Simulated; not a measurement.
# AlP (F-43m) under uniaxial strain along [110]

Aim: how do the optical modes of AlP (F-43m) shift and split under this strain?

Main program and level: unnamed code; DFT LDA, scalar-relativistic, plane waves, PAW; PAW set soft_1.

The database entry behind the starting cell differs from later determinations by our own check (0.1 to 0.3 % short, probably kX units), so it need not match the best structure at ambient conditions.

## 1. The starting structure

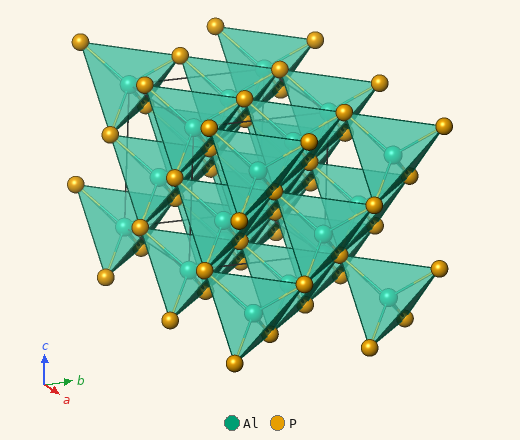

The cell as given, slightly off an axis (aluminium teal, phosphorus orange). 2×1×1 cells are drawn. This picture shows the conventional cell, with its axes. Some periodic images of atoms are drawn too.

## 2. Relaxation

The cell and atoms are relaxed, since residual forces and stress would shift the frequencies.

Contents of input.yaml:

```yaml
crystal:
  lattice:
    - [0.0, 2.7255, 2.7255]
    - [2.7255, 0.0, 2.7255]
    - [2.7255, 2.7255, 0.0]
  atoms:
    - { symbol: Al, position: [0.0, 0.0, 0.0] }
    - { symbol: P, position: [0.75, 0.75, 0.75] }
kpoints:
  mp_grid: { grid: [8, 8, 8] }
hamiltonian:
  xc: lda
  pseudopotentials: { kind: paw, paw: { folder: soft_1 }, xc_functional: pbe }
scf:
  occupations: { method: gaussian, width: 0.02 }
output:
  forces: true
  stress: true
  eigenvalues: true
relax:
  adjacent_minimum: "off"
  f_tol: 0.005
  max_steps: 80
  cell: { stress_tol: 0.05 }
```

Run with:

```sh
> dft run input.yaml --threads 4 --pin off --max-ram 10240MiB --backend cpu --events-out ev --progress --plain --runs-dir out
```

Numbers of over 12 decimals in the logs are rounded to 6 here.

What it wrote:

```text
Engine: dft, aarch64-unknown-linux-gnu
Pseudopotentials: kind: paw
Pseudopotential: Al, paw, valence charge 3, recommended cutoff 420 eV (normal), soft_1/Al.paw
Pseudopotential: P, paw, valence charge 5, recommended cutoff 420 eV (normal), soft_1/P.paw
Functional definition: SPW92
  exchange = slater_x
  correlation = pw_c
Crystal: 2 atoms, lattice volume = 40.492 Å³
Basis set: ecut = 420 eV, 749 PW (Γ)
Bands: 8, of which v1, the nominal top of the filled ones, is band 4 counted from 1 (3 counted from 0)
Symmetry: 24 space group operations
Space group: F-43m (ITA 216), of the structure as read, at distance tolerance 3.4e-5 Å
k-points: 29 of 512 (time reversal used)
Non-local potential: Al, projectors of the file, l = 0: 2, l = 1: 2, l = 2: 1
Non-local potential: P, projectors of the file, l = 0: 2, l = 1: 2, l = 2: 1
PAW form: soft (Blöchl's): semilocal exchange-correlation on the pseudo side does not see the compensation charge
PAW frozen core: Al, regenerated for the run's functional, and the local potential with it (the file was generated under x = pbe(κ = 0.804, μ = 0.219515), c = pbe(β = 0.066725))
PAW frozen core: P, regenerated for the run's functional, and the local potential with it (the file was generated under x = pbe(κ = 0.804, μ = 0.219515), c = pbe(β = 0.066725))
PAW one-centre angular grid: Al, 110 points (default); XC on 64 Gauss nodes
PAW one-centre angular grid: P, 110 points (default); XC on 64 Gauss nodes
Initial density: superposition of atomic densities (chi_scale 0.1, normalization cell, long waves kept (reshape's long-wave potential 0.00 eV rms))
Initial wavefunctions: pseudopotential atomic-orbital guess
Functional: x = slater, c = lda
SCF iter   1: F=—  HF=-1240.417990 eV  |F-HF|=—  |Δ(HF+E_count)|=         —  Δρ=4.47e-2  dr2=1.06e0  ethr=3.10e-3  ⟨swp⟩=6.4  Hψ=2305  notcnv=0
preconditioner: auto → none  [insulator: Δε(μ)=2.144 eV  Ē_g=10.197 eV  σ=0.020 eV  W_gap=1.00  n_scr=8 (ndim 8)  ℏωp=16.5 eV  f_vac=0.000  D(μ)=0.00/eV (n_scr^D=0)  ε∞_Penn≈3.6]
SCF iter   2: F=—  HF=-1240.071000 eV  |F-HF|=—  |Δ(HF+E_count)|=   3.47e-1  Δρ=1.79e-2  dr2=9.11e-2  ethr=3.10e-3  ⟨swp⟩=3.4  Hψ=750  notcnv=0
SCF iter   3: F=—  HF=-1240.042629 eV  |F-HF|=—  |Δ(HF+E_count)|=   2.84e-2  Δρ=5.96e-3  dr2=1.13e-2  ethr=1.14e-3  ⟨swp⟩=2.1  Hψ=348  notcnv=0
SCF iter   4: F=—  HF=-1240.039156 eV  |F-HF|=—  |Δ(HF+E_count)|=   3.47e-3  Δρ=5.13e-4  dr2=1.10e-4  ethr=1.41e-4  ⟨swp⟩=2.9  Hψ=388  notcnv=0
SCF iter   5: F=—  HF=-1240.039133 eV  |F-HF|=—  |Δ(HF+E_count)|=   2.36e-5  Δρ=4.45e-5  dr2=8.83e-7  ethr=1.37e-6  ⟨swp⟩=2.7  Hψ=355  notcnv=0
SCF iter   6: F=—  HF=-1240.039133 eV  |F-HF|=—  |Δ(HF+E_count)|=   2.49e-7  Δρ=1.56e-5  dr2=7.41e-8  ethr=1.25e-9  ⟨swp⟩=7.9  Hψ=1525  notcnv=0
SCF iter   7: F=-1240.039133 eV  HF=-1240.039133 eV  |F-HF|=3.72e-10  |Δ(HF+E_count)|=   2.34e-8  Δρ=1.45e-6  dr2=8.03e-10  ethr=9.27e-10  ⟨swp⟩=3.0  Hψ=860  notcnv=0
SCF 1 converged in 7 iterations: F = -1240.039133 eV  dr2 = 8.03e-10
  greatest PAW one-centre occupation: 0.770 electrons in one spin orbital (limit 2), on the P atom at site 1 (counted from 0), in its partial waves of l = 0
relax step   1: F+E_penalty+E_count = -1240.03913304 eV  Δ(F+E_penalty+E_count) = +0.000e0 eV  max|allowed force component| = 1.758e-16 eV/Å  Δτ_max = 0.0000 Å  P = -0.831 GPa  Ω = 40.492 Å³  (7 SCF iters, dr2 threshold 1.00e-7 eV, accepted)
Crystal: 2 atoms, lattice volume = 40.212 Å³
Initial density: handed on by an earlier stage of this run
Initial wavefunctions: those handed on with the density
iter 1 solved again at ethr=1.44e-6 eV; its pass at ethr=3.10e-3 eV (dr2=1.16e-4 eV) is discarded
SCF iter   1: F=—  HF=-1240.040131 eV  |F-HF|=—  |Δ(HF+E_count)|=         —  Δρ=4.18e-4  dr2=1.17e-4  ethr=1.44e-6  ⟨swp⟩=2.4  Hψ=2245  notcnv=0
preconditioner: auto → none  [insulator: Δε(μ)=1.431 eV  Ē_g=9.942 eV  σ=0.020 eV  W_gap=1.00  n_scr=8 (ndim 8)  ℏωp=16.6 eV  f_vac=0.000  D(μ)=0.00/eV (n_scr^D=0)  ε∞_Penn≈3.8]
SCF iter   2: F=—  HF=-1240.040087 eV  |F-HF|=—  |Δ(HF+E_count)|=   4.42e-5  Δρ=1.38e-4  dr2=8.42e-6  ethr=1.44e-6  ⟨swp⟩=2.3  Hψ=352  notcnv=0
SCF iter   3: F=—  HF=-1240.040083 eV  |F-HF|=—  |Δ(HF+E_count)|=   3.95e-6  Δρ=3.72e-5  dr2=6.96e-7  ethr=1.05e-7  ⟨swp⟩=2.0  Hψ=327  notcnv=0
SCF iter   4: F=-1240.040083 eV  HF=-1240.040083 eV  |F-HF|=9.11e-9  |Δ(HF+E_count)|=   3.10e-7  Δρ=7.74e-6  dr2=1.80e-8  ethr=2.50e-9  ⟨swp⟩=6.6  Hψ=1353  notcnv=0
SCF 2 converged in 4 iterations: F = -1240.040083 eV  dr2 = 1.80e-8
relax step   2: F+E_penalty+E_count = -1240.04008281 eV  Δ(F+E_penalty+E_count) = -9.498e-4 eV  max|allowed force component| = 4.395e-17 eV/Å  Δτ_max = 0.0000 Å  P = -0.220 GPa  Ω = 40.212 Å³  energy of the carried Pulay correction = +2.813e-5 eV  (4 SCF iters, dr2 threshold 2.00e-7 eV, accepted)
Crystal: 2 atoms, lattice volume = 40.112 Å³
iter 1 solved again at ethr=1.87e-7 eV; its pass at ethr=3.10e-3 eV (dr2=1.50e-5 eV) is discarded
SCF iter   1: F=—  HF=-1240.040167 eV  |F-HF|=—  |Δ(HF+E_count)|=         —  Δρ=1.51e-4  dr2=1.51e-5  ethr=1.87e-7  ⟨swp⟩=2.4  Hψ=2207  notcnv=0
preconditioner: auto → none  [insulator: Δε(μ)=1.421 eV  Ē_g=9.952 eV  σ=0.020 eV  W_gap=1.00  n_scr=8 (ndim 8)  ℏωp=16.6 eV  f_vac=0.000  D(μ)=0.00/eV (n_scr^D=0)  ε∞_Penn≈3.8]
SCF iter   2: F=—  HF=-1240.040161 eV  |F-HF|=—  |Δ(HF+E_count)|=   5.72e-6  Δρ=5.14e-5  dr2=1.13e-6  ethr=1.87e-7  ⟨swp⟩=2.2  Hψ=349  notcnv=0
SCF iter   3: F=-1240.040160 eV  HF=-1240.040160 eV  |F-HF|=5.95e-8  |Δ(HF+E_count)|=   5.35e-7  Δρ=1.40e-5  dr2=9.73e-8  ethr=1.51e-9  ⟨swp⟩=6.9  Hψ=1404  notcnv=0
SCF 3 converged in 3 iterations: F = -1240.040160 eV  dr2 = 9.73e-8
relax step   3: F+E_penalty+E_count = -1240.04016041 eV  Δ(F+E_penalty+E_count) = -7.760e-5 eV  max|allowed force component| = 6.476e-17 eV/Å  Δτ_max = 0.0000 Å  P = +0.003 GPa  Ω = 40.112 Å³  energy of the carried Pulay correction = +3.821e-5 eV  (3 SCF iters, dr2 threshold 1.21e-7 eV, accepted)
Initial wavefunctions: pseudopotential atomic-orbital guess (no wavefunctions were taken with the density)
iter 1 solved again at ethr=4.15e-7 eV; its pass at ethr=3.10e-3 eV (dr2=3.32e-5 eV) is discarded
SCF iter   1: F=—  HF=-1240.040119 eV  |F-HF|=—  |Δ(HF+E_count)|=         —  Δρ=1.46e-5  dr2=9.30e-8  ethr=4.15e-7  ⟨swp⟩=3.3  Hψ=3086  notcnv=0
preconditioner: auto → none  [insulator: Δε(μ)=1.419 eV  Ē_g=9.951 eV  σ=0.020 eV  W_gap=1.00  n_scr=8 (ndim 8)  ℏωp=16.6 eV  f_vac=0.000  D(μ)=0.00/eV (n_scr^D=0)  ε∞_Penn≈3.8]
SCF iter   2: F=—  HF=-1240.040120 eV  |F-HF|=—  |Δ(HF+E_count)|=   3.83e-7  Δρ=7.60e-6  dr2=1.61e-8  ethr=1.16e-9  ⟨swp⟩=2.7  Hψ=361  notcnv=0
SCF iter   3: F=—  HF=-1240.040120 eV  |F-HF|=—  |Δ(HF+E_count)|=   5.49e-9  Δρ=1.77e-6  dr2=2.02e-9  ethr=2.01e-10  ⟨swp⟩=2.2  Hψ=321  notcnv=0
SCF iter   4: F=—  HF=-1240.040120 eV  |F-HF|=—  |Δ(HF+E_count)|=  6.76e-10  Δρ=2.97e-7  dr2=2.20e-11  ethr=2.53e-11  ⟨swp⟩=2.6  Hψ=341  notcnv=0
SCF iter   5: F=-1240.040120 eV  HF=-1240.040120 eV  |F-HF|=0.00e0  |Δ(HF+E_count)|=  3.18e-12  Δρ=3.69e-8  dr2=5.55e-13  ethr=1.00e-12  ⟨swp⟩=6.8  Hψ=1214  notcnv=0
SCF 4 converged in 5 iterations: F = -1240.040120 eV  dr2 = 5.55e-13
relax step   4: F+E_penalty+E_count = -1240.04011971 eV  Δ(F+E_penalty+E_count) = +4.070e-5 eV  max|allowed force component| = 6.245e-17 eV/Å  Δτ_max = 0.0000 Å  P = +0.001 GPa  Ω = 40.112 Å³  stress off target by 1.42e-3 GPa  SCF on the basis re-selected at this cell (its energy is not comparable with the rows above)  (5 SCF iters)
basis re-selected at this cell: Δ(F+E_penalty+E_count) = +4.070e-5 eV, ΔP = -0.001 GPa vs the last step (what re-selecting the basis moved, of the pressure what is left beyond the Pulay correction that the steps carried, after the strain that the cell walked since its last selection, with what the two solves' SCF thresholds leave and, on support functions, any second-order correction that the steps lacked; it is no m [...]
SCF converged after 5 iterations
Free energy (F): -1240.040120 eV
Harris-Foulkes:  -1240.040120 eV  (|F-HF|=0.00e0)
Internal energy: -1240.040120 eV  (E = F + TS)
E sigma→0 (E₀):  -1240.040120 eV
Fermi energy:    5.702129 eV
--- Per-component energies (eV) ---
  E_band       = 3.987774
  E_kinetic    = 92.577054
  E_local      = -78.920864  (includes V_loc(G=0)·N_el)
  E_nonlocal   = 44.634650
  E_hartree    = 24.620898
  E_xc         = -110.043375
  E_vxc        = -91.315280  (∫ρ·V_xc dr)
  E_paw        = -974.659608  (= ΣΔE_a)
  E_vpaw       = -12.229575  (= ΣTr[D̂ρ^β])
  E_aug_tail   = -0.000004  (compensation charges beyond the density's cutoff)
  E_ewald      = -238.421940
  E_core_change = 0.173068  (= ΣΔE_core)
  E_smearing   = -0.000000  (= −TS)
  E_closure    = 0.000000  (closes the sum)
  Σ components = -1240.040120   (vs F -1240.040120, Δ=0.00e0)
--- Forces (eV/Å), atoms counted from 1 ---
  atom   1  Al     0.00000000     0.00000000     0.00000000
  atom   2  P      0.00000000    -0.00000000    -0.00000000
  max |Σ_I F_I| component: 1.85e-17 eV/Å
--- Stress (GPa, compression-positive) ---
        0.001417       0.000000       0.000000
        0.000000       0.001417       0.000000
       -0.000000       0.000000       0.001417
  P = ⅓ Tr σ = 0.0014 GPa (0.014 kbar)
--- Band table (eV; the first three rows and the last of 29) ---
  k-point 0: bands = ["-6.5965", "4.9928", "4.9928", "4.9928", "8.2183", "9.4871", "9.4871", "9.4871"]
  k-point 1: bands = ["-6.4206", "3.7409", "4.8414", "4.8414", "8.6304", "9.7737", "9.7737", "10.0205"]
  k-point 2: bands = ["-5.9244", "1.7580", "4.5426", "4.5426", "8.2298", "10.0750", "10.0750", "11.8605"]
  k-point 28: bands = ["-4.1317", "-0.0005", "1.7305", "2.0980", "9.2124", "10.9025", "11.0096", "11.2927"]
--- Relaxed structure (3 steps of the walk, 3 accepted, 1 SCFs on fresh bases) ---
  F+E_penalty+E_count = -1240.04011971 eV   max|allowed force component| = 6.245e-17 eV/Å   (the final SCF, on the basis selected at the relaxed cell)
  cell:  # Å, volume = 40.1120 Å³
    - [0, 2.716949, 2.716949]
    - [2.716949, 0, 2.716949]
    - [2.716949, 2.716949, 0]
  atoms:
    - { symbol: Al, position: [0, 0, 0] }
    - { symbol: P, position: [0.750000, 0.750000, 0.750000] }
```

It took 1.4 s on 4 threads of Arm Neoverse V2, shared host; peak memory 0.29 GiB.

Step by step:

```csv
step,energy less that of the first step (eV),largest force component (eV/Å),pressure (GPa),volume (Å³)
1,0.0000,0.0000,-0.83,40.49
2,-0.0010,0.0000,-0.22,40.21
3,-0.0010,0.0000,0.00,40.11
4*,-0.0010,0.0000,0.00,40.11
```

Relaxation steps marked * repeat the geometry before them on a plane-wave basis chosen anew for their cell, so energy and pressure can jump there.

The run keeps the 24 symmetry operations that it works with, so distortions that break them were not tested.

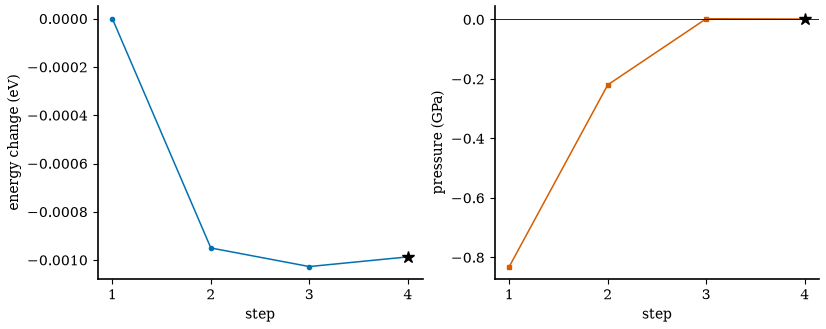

Energy and pressure along the relaxation. Stars mark steps on a basis chosen anew.

```csv
"conventional cell, symmetrised",before,after,change
a (Å),5.451,5.434,-0.3 %
b (Å),5.451,5.434,-0.3 %
c (Å),5.451,5.434,-0.3 %
volume (Å³/atom),20.25,20.06,-0.9 %
```

Final coordinates:

```xyz
2
Lattice="0.0000 2.7169 2.7169 2.7169 0.0000 2.7169 2.7169 2.7169 0.0000" Properties=species:S:1:pos:R:3 pbc="T T T"
Al    0.0000    0.0000    0.0000
P     4.0754    4.0754    4.0754
```

Numbers from this step:

```
pressure          : 0.001417 GPa
gap on the k-mesh : 1.419 eV
volume per atom   : 20.06 Å³
```

In this step the volume went from 20.25 to 20.06 Å³/atom.

## 3. Tight relaxation

A first tight relaxation and response on 8×8×8 k points, not shown, drew a warning on the mesh, so the tight relaxation is repeated on 12×12×12 points.

Contents of input.yaml:

```yaml
crystal:
  lattice:
    - [0.0, 2.7169490149, 2.7169490149]
    - [2.7169490149, 0.0, 2.7169490149]
    - [2.7169490149, 2.7169490149, 0.0]
  atoms:
    - { symbol: Al, position: [0.0, 0.0, 0.0] }
    - { symbol: P, position: [0.75, 0.75, 0.75] }
kpoints:
  mp_grid: { grid: [12, 12, 12] }
hamiltonian:
  xc: lda
  pseudopotentials: { kind: paw, paw: { folder: soft_1 }, xc_functional: pbe }
scf:
  occupations: { method: fixed }
output:
  forces: true
  stress: true
  eigenvalues: true
  write_density: true
  write_potential: true
  elf: true
  volumetric_format: npy
relax:
  adjacent_minimum: "off"
  f_tol: 0.001
  max_steps: 60
  cell: { stress_tol: 0.01 }
```

What it wrote:

```text
[...]
Crystal: 2 atoms, lattice volume = 40.112 Å³
Basis set: ecut = 420 eV, 749 PW (Γ)
Bands: 8, of which v1, the nominal top of the filled ones, is band 4 counted from 1 (3 counted from 0)
Symmetry: 24 space group operations
[...]
k-points: 72 of 1728 (time reversal used)
[...]
P = ⅓ Tr σ = -0.0036 GPa (-0.036 kbar)
--- Band table (eV; the first three rows and the last of 72) ---
[...]
--- Relaxed structure (1 steps of the walk, 1 accepted, 1 SCFs on fresh bases) ---
[...]
cell:  # Å, volume = 40.1120 Å³
    - [0.0, 2.7169490149, 2.7169490149]
    - [2.7169490149, 0.0, 2.7169490149]
    - [2.7169490149, 2.7169490149, 0.0]
  atoms:
    - { symbol: Al, position: [0.0, 0.0, 0.0] }
    - { symbol: P, position: [0.750000, 0.750000, 0.750000] }
[key lines of the parts left out:]
SCF converged after 5 iterations
Free energy (F): -1240.041252 eV
Fermi energy:    4.991891 eV
```

Elapsed: 1.8 s, on 4 threads; peak memory 0.32 GiB; 6.5 s of CPU time.

Little changed from the start: no atom moved by 0.005 Å and no cell edge by 0.1 %.

Numbers from this step:

```
pressure : -0.003553 GPa
```

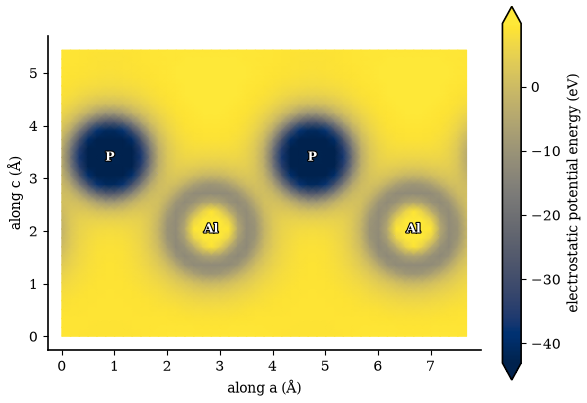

Electrostatic potential energy in the ac plane of a cell with a along [110], b along [-110] and c along [001] of the cube at fractional y = 0.000, with atoms of Al and P within 0.2 Å of it. With pseudopotentials it is smooth inside the atoms' cores, unlike the true potential. The map starts off the cell's origin, so that atoms lie inside it.

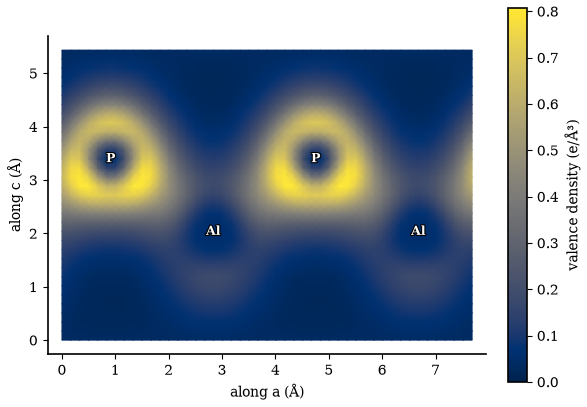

Valence density in the ac plane of a cell with a along [110], b along [-110] and c along [001] of the cube at fractional y = 0.000, with atoms of Al and P within 0.2 Å of it. It is the smooth field of the valence electrons, not physical close to the nuclei. The map starts off the cell's origin, so that atoms lie inside it.

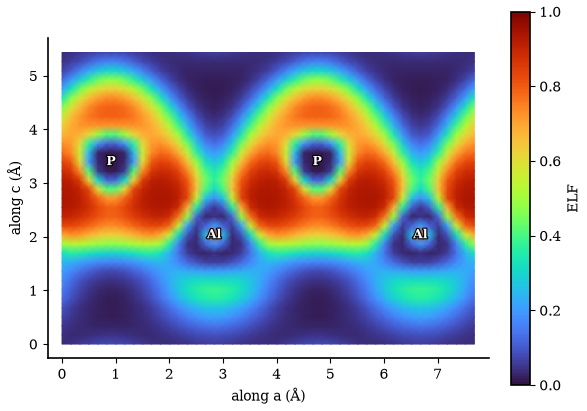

ELF in the ac plane of a cell with a along [110], b along [-110] and c along [001] of the cube at fractional y = 0.000, with atoms of Al and P within 0.2 Å of it. It is the smooth field of the valence electrons, not physical close to the nuclei. The map starts off the cell's origin, so that atoms lie inside it.

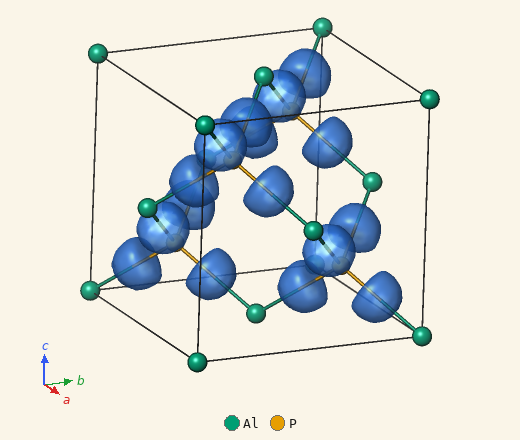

Surface of ELF = 0.85. Bonds to atoms that aren't drawn are left out.

The forces vanish by symmetry and the pressure is -0.004 GPa, within the tolerances set. The cell now holds 20.06 Å³/atom.

[end of part 1 of 3]

[Logs are printed without paths, hosts, clocks, repeated set-up lines and the standing remarks that a program may print on its own settings, such as how far it seeks lower states.]

[Hosts, paths, dates, database ids (printed as entryN), source tags and the programs' standing remarks are cut or masked in the printed files.]
